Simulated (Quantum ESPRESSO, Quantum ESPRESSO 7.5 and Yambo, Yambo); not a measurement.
# A GW chain in Yambo: BeTe (F-43m)

Wanted: ground state, empty states, screening and self-energy for BeTe (F-43m).

Calculated with Quantum ESPRESSO 7.5 and Yambo 5.3.0; PBE and many-body steps on it, plane waves.

**Experimental background.**

- Gap 2.8 eV: absolute (indirect, Gamma to X) gap, second literature value; film (quoted from earlier experiment) (quoted in “The band structure of BeTe - a combined experimental and theoretical study”, 1997, arxiv:cond-mat/9712266).

- Gap 2.7 eV: absolute (indirect, Gamma to X) gap; bulk crystal (quoted from earlier experiment) (quoted in “The band structure of BeTe - a combined experimental and theoretical study”, 1997, arxiv:cond-mat/9712266).

Report form: the programs' logs are mostly left out.

**1. The starting structure**

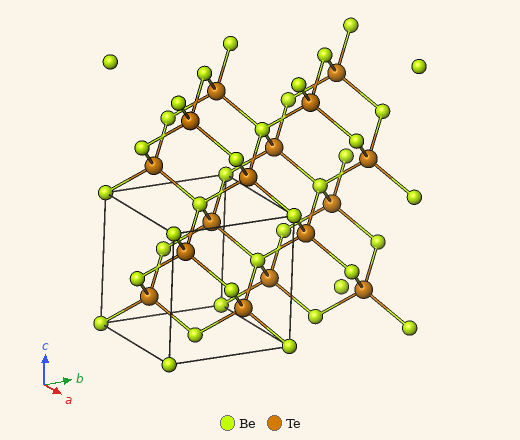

The cell as given, slightly off an axis (beryllium green, tellurium orange). 1×2×2 cells are drawn. This picture shows the conventional cell, with its axes. Bonds to atoms that aren't drawn are left out. Some periodic images of atoms are drawn too.

As a file:

```cif
data_structure
_symmetry_space_group_name_H-M 'F-43m'
_symmetry_Int_Tables_number 216
_cell_length_a 5.6629
_cell_length_b 5.6629
_cell_length_c 5.6629
_cell_angle_alpha 90.000
_cell_angle_beta 90.000
_cell_angle_gamma 90.000
_cell_volume 181.60
loop_
_atom_site_label
_atom_site_type_symbol
_atom_site_symmetry_multiplicity
_atom_site_Wyckoff_symbol
_atom_site_fract_x
_atom_site_fract_y
_atom_site_fract_z
_atom_site_occupancy
Be1 Be 4 a 0.00000 0.00000 0.00000 1
Te1 Te 4 c 0.25000 0.25000 0.25000 1
```

The cell and positions are those that the Materials Project relaxed with its own functionals (PBE, PBE+U or r2SCAN), kept fixed. Spin-orbit coupling is left out unless a step names it.

**2. Ground state**

This step: Quantum ESPRESSO 7.5; DFT, PBE, plane waves, norm-conserving pseudopotentials.

The ground-state density comes first.

Contents of pw.in:

```
&control
  calculation = 'scf'
  prefix = 'x'
  outdir = 'o'
  pseudo_dir = 'pseudo'
/
&system
  ibrav = 0
  nat = 2
  ntyp = 2
  ecutwfc = 88.0
  nbnd = 19
  force_symmorphic = .true.
/
&electrons
  conv_thr = 1e-10
  electron_maxstep = 80
  mixing_beta = 0.5
/
ATOMIC_SPECIES
  Be 9.012 Be.upf
  Te 127.6 Te.upf
CELL_PARAMETERS angstrom
  -0.0000000000 2.8314587876 2.8314587876
  2.8314587876 0.0000000000 2.8314587876
  2.8314587876 2.8314587876 0.0000000000
ATOMIC_POSITIONS crystal
  Be 0.0000000000 0.0000000000 0.0000000000
  Te 0.7500000000 0.7500000000 0.7500000000
K_POINTS automatic
  6 6 6 0 0 0
```

Launch:

```console
$ OMP_NUM_THREADS=1 mpirun -n 4 pw.x -nk 4 -in pw.in > pw.out
```

Run time: 5.5 s. Hardware: 4 MPI ranks of Arm Neoverse V2, shared host; peak memory 0.27 GiB.

Numbers from this step:

```yaml
total_energy: -8013.1641 eV
gap: 2.027 eV
k_of_the_valence_top: 0, 0, 0
k_of_the_conduction_bottom: 0, -0.5, -0.5
least_direct_gap: 3.645 eV
```

The gap is indirect, with the least direct gap 1.62 eV higher.

**3. Bands along the symmetry lines**

The cheap functional maps the bands first; the places of the edges decide which points the dearer methods must see.

Contents of pw.in:

```
&control
  calculation = 'bands'
  prefix = 'x'
  outdir = 'o'
  pseudo_dir = 'pseudo'
/
&system
  ibrav = 0
  nat = 2
  ntyp = 2
  ecutwfc = 88.0
  nbnd = 20
  force_symmorphic = .true.
/
&electrons
  conv_thr = 1e-9
  electron_maxstep = 80
  diago_full_acc = .true.
  diago_thr_init = 5e-6
/
ATOMIC_SPECIES
  Be 9.012 Be.upf
  Te 127.6 Te.upf
CELL_PARAMETERS angstrom
  -0.0000000000 2.8314587876 2.8314587876
  2.8314587876 0.0000000000 2.8314587876
  2.8314587876 2.8314587876 0.0000000000
ATOMIC_POSITIONS crystal
  Be 0.0000000000 0.0000000000 0.0000000000
  Te 0.7500000000 0.7500000000 0.7500000000
K_POINTS crystal
  50
  0.00000000 0.00000000 0.00000000 1
  -0.06250000 -0.06250000 0.00000000 1
  -0.12500000 -0.12500000 0.00000000 1
  -0.18750000 -0.18750000 0.00000000 1
  -0.25000000 -0.25000000 0.00000000 1
  -0.31250000 -0.31250000 0.00000000 1
  -0.37500000 -0.37500000 0.00000000 1
  -0.43750000 -0.43750000 0.00000000 1
  -0.50000000 -0.50000000 0.00000000 1
  -0.48437500 -0.48437500 0.03125000 1
  -0.46875000 -0.46875000 0.06250000 1
  -0.45312500 -0.45312500 0.09375000 1
  -0.43750000 -0.43750000 0.12500000 1
  -0.42187500 -0.42187500 0.15625000 1
  -0.40625000 -0.40625000 0.18750000 1
  -0.39062500 -0.39062500 0.21875000 1
  -0.37500000 -0.37500000 0.25000000 1
  -0.37500000 0.00000000 0.37500000 1
  -0.32812500 0.00000000 0.32812500 1
  -0.28125000 0.00000000 0.28125000 1
  -0.23437500 0.00000000 0.23437500 1
  -0.18750000 0.00000000 0.18750000 1
  -0.14062500 0.00000000 0.14062500 1
  -0.09375000 0.00000000 0.09375000 1
  -0.04687500 0.00000000 0.04687500 1
  0.00000000 0.00000000 0.00000000 1
  0.00000000 0.00000000 0.06250000 1
  0.00000000 0.00000000 0.12500000 1
  0.00000000 0.00000000 0.18750000 1
  0.00000000 0.00000000 0.25000000 1
  0.00000000 0.00000000 0.31250000 1
  0.00000000 0.00000000 0.37500000 1
  0.00000000 0.00000000 0.43750000 1
  -0.00000000 -0.00000000 0.50000000 1
  -0.06250000 -0.03125000 0.46875000 1
  -0.12500000 -0.06250000 0.43750000 1
  -0.18750000 -0.09375000 0.40625000 1
  -0.25000000 -0.12500000 0.37500000 1
  -0.31250000 -0.15625000 0.34375000 1
  -0.37500000 -0.18750000 0.31250000 1
  -0.43750000 -0.21875000 0.28125000 1
  -0.50000000 -0.25000000 0.25000000 1
  -0.50000000 -0.28125000 0.21875000 1
  -0.50000000 -0.31250000 0.18750000 1
  -0.50000000 -0.34375000 0.15625000 1
  -0.50000000 -0.37500000 0.12500000 1
  -0.50000000 -0.40625000 0.09375000 1
  -0.50000000 -0.43750000 0.06250000 1
  -0.50000000 -0.46875000 0.03125000 1
  -0.50000000 -0.50000000 0.00000000 1
```

The job ended after 4.5 s (4 MPI ranks; peak memory 0.24 GiB; 18 s of CPU time).

This step gave:

- gap: 2.027 eV
- k of the valence top: 0, 0, 0
- k of the conduction bottom: -0.5, -0.5, 0
- least direct gap: 3.645 eV

The gap is 2.027 eV, as in the run before at this level.

The electronic bands at the labelled points (eV, zero at the top of the highest filled band):

```tsv
point	band 11	band 12	band 13	band 14	band 15	band 16	band 17	band 18
Γ	-12.19	0.00	0.00	0.00	3.64	3.64	3.64	3.71
X	-10.42	-5.02	-2.58	-2.58	2.03	2.71	9.65	9.65
U	-10.44	-4.67	-3.78	-2.17	2.75	5.28	7.86	8.13
jump to K	-10.44	-4.67	-3.78	-2.17	2.75	5.28	7.86	8.13
Γ	-12.19	0.00	0.00	0.00	3.64	3.64	3.64	3.71
L	-10.89	-5.43	-1.10	-1.10	3.05	4.62	4.62	7.84
W	-10.39	-4.50	-3.60	-3.12	5.30	5.54	5.60	6.15
X	-10.42	-5.02	-2.58	-2.58	2.03	2.71	9.65	9.65
```

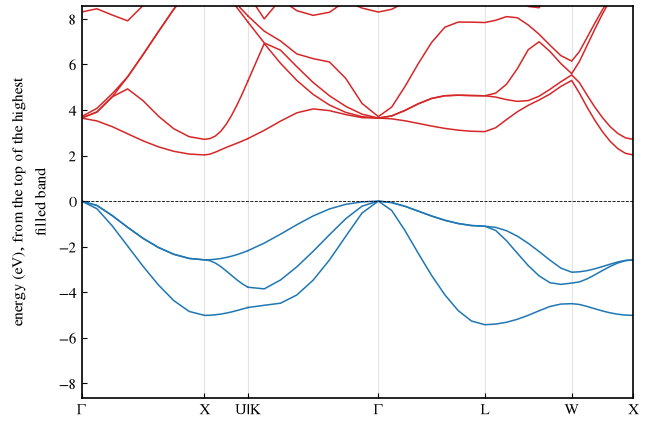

Electronic bands along the path; lines of filled and empty bands in two colours.

**4. Empty states on the mesh, 4×4×4 mesh, 180 bands**

The sums over transitions need many empty states on a uniform mesh; this step solves for them.

Contents of pw.in:

```
&control
  calculation = 'nscf'
  prefix = 'x'
  outdir = 'o'
  pseudo_dir = 'pseudo'
/
&system
  ibrav = 0
  nat = 2
  ntyp = 2
  ecutwfc = 88.0
  nbnd = 180
  force_symmorphic = .true.
/
&electrons
  conv_thr = 1e-9
  electron_maxstep = 80
  diago_full_acc = .true.
  diago_thr_init = 5e-6
/
ATOMIC_SPECIES
  Be 9.012 Be.upf
  Te 127.6 Te.upf
CELL_PARAMETERS angstrom
  -0.0000000000 2.8314587876 2.8314587876
  2.8314587876 0.0000000000 2.8314587876
  2.8314587876 2.8314587876 0.0000000000
ATOMIC_POSITIONS crystal
  Be 0.0000000000 0.0000000000 0.0000000000
  Te 0.7500000000 0.7500000000 0.7500000000
K_POINTS automatic
  4 4 4 0 0 0
```

Elapsed: 14 s, on 4 MPI ranks; peak memory 0.46 GiB; 55 s of CPU time.

Numbers from this step:

- gap: 2.027 eV
- k of the valence top: 0, 0, 0
- k of the conduction bottom: 0, -0.5, -0.5
- least direct gap: 3.645 eV
- k points computed: 8
- lowest point of the top converged band, above the valence top: 120.9357 eV

On this mesh the gap is 2.027 eV.

**5. Conversion and set-up**

This step: Yambo 5.3.0; conversion and set-up on PBE, plane waves, norm-conserving pseudopotentials.

The states are converted to the many-body program's format and the q mesh is built.

Launch:

```console
$ (cd o/x.save; p2y > p2y.log; mv SAVE ../..); yambo > setup.log
```

**6. Screening and self-energy, 4×4×4 mesh, 180 bands, screening to 231.3 eV**

Now the one-shot GW correction: screening in the RPA, then the self-energy of the levels asked for.

This step: G0W0 on PBE, plane waves, norm-conserving pseudopotentials.

Contents of gw1.in:

```
HF_and_locXC
gw0
dyson
ppa
em1d
rim_cut
RandQpts= 1000000
RandGvec= 1 RL
EXXRLvcs= 88 Ry
VXCRLvcs= 352 Ry
Chimod= "HARTREE"
% BndsRnXp
 1 | 180 |
%
NGsBlkXp= 17 Ry
% LongDrXp
 1 | 1 | 1 |
%
% GbndRnge
 1 | 180 |
%
DysSolver= "n"
ExtendOut
PPAPntXp= 27.21138 eV
% QPkrange
 1 | 1 | 13 | 16 |
 7 | 7 | 13 | 16 |
%
```

Launch:

```console
$ OMP_NUM_THREADS=1 mpirun -n 4 yambo -F gw1.in -J gw1 -C gw1 > gw1.log
```

Numbers from this step:

- G0W0 gap on the points computed: 2.868 eV
- starting gap on the mesh: 2.027 eV
- k of the valence top: 0, 0, 0
- k of the conduction bottom: 0, -0.5, -0.5
- least direct G0W0 gap on the computed points: 4.727 eV
- Z at the valence top: 0.8047
- Z at the conduction bottom: 0.8172

The gap on the mesh goes from 2.03 eV to 2.87 eV, a correction of +0.84 eV.

Limits: finite bands, cutoff and mesh; no spin-orbit coupling; coarse k mesh. v1 is the top filled band, c1 the lowest empty one. Levels before and after the correction, in eV, zero at the valence-band top of each column:

```tsv
	conduction bottom	valence top
Kohn-Sham	2.03	0.00
G0W0	2.87	0.00
```

```tsv
	level	energy (eV)
Kohn-Sham	Γ v2-v1	0.000
Kohn-Sham	Γ c1-c2	3.645
Kohn-Sham	(0 -0.5 -0.5) v2-v1	-2.578
Kohn-Sham	(0 -0.5 -0.5) c1	2.027
Kohn-Sham	(0 -0.5 -0.5) c2	2.711
G0W0	Γ v2-v1	0.000
G0W0	Γ c1-c2	4.727
G0W0	(0 -0.5 -0.5) v2-v1	-2.738
G0W0	(0 -0.5 -0.5) c1	2.868
G0W0	(0 -0.5 -0.5) c2	3.637
```

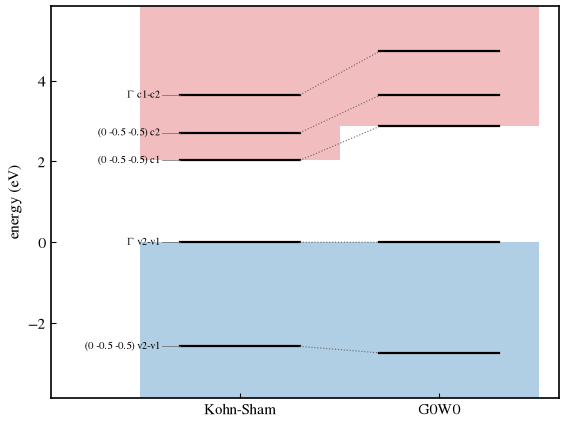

Levels before and after the correction. Shaded: valence and conduction bands.

**7. Where the time went**

Times are wall times on the hardware named with each run, good to a factor of about two.

```tsv
step	time	memory (GiB)
ground state	5.5 s	0.27
bands along the symmetry lines	4.5 s	0.24
empty states on the mesh	14 s	0.46
```

**8. Outcome**

| Item | Value |
| --- | --- |
| PBE gap | 2.03 eV, indirect |
| G0W0 gap on the mesh | 2.87 eV |
| GW settings | 4×4×4 mesh, 180 bands, screening to 231.3 eV, Godby-Needs plasmon pole |
| known limits | not at the basis limit; no spin-orbit coupling; coarse k mesh |

G0W0 moves the gap on the mesh from 2.03 eV to 2.87 eV (+0.84 eV), with Z of 0.80 and 0.82 at the edges. Only 2 of the mesh's irreducible points were corrected, so a valley elsewhere could overtake. The dearest step here is «screening and self-energy». Against experiment, by G0W0@PBE: the gap of 2.87 eV lies +0.07 eV from the measured 2.8 eV (indirect, quoted 1997); the gap of 2.87 eV lies +0.17 eV from the measured 2.7 eV (indirect, quoted 1997). The calculation has static nuclei and no excitons; a measured gap holds zero-point and thermal motion, which mostly lowers it. With atoms this heavy the missing spin-orbit coupling can matter too. Bands and cutoff are finite, so the gap is not at the basis limit. The miss can reach some tenths of an eV and take either sign; the mesh is an error of its own. In the G0W0 run levels were corrected at 2 k points alone, so a gap called «on the mesh» is the least over those, and an edge elsewhere would be missed. The 4×4×4 mesh is coarse for this cell, which bears on the long-range parts of exchange and screening.

[Paths, hosts, dates, memory and timing lines, banners, echoed tables and standing remarks are left out of the program output.]

[Logs are printed without paths, hosts, clocks, repeated set-up lines and the standing remarks that a program may print on its own settings, such as how far it seeks lower states.]

[Runs of the session that timed out or met a known fault of the program may be left out.]

[Hosts, paths, dates, database ids (printed as entryN), source tags and the programs' standing remarks are cut or masked in the printed files.]
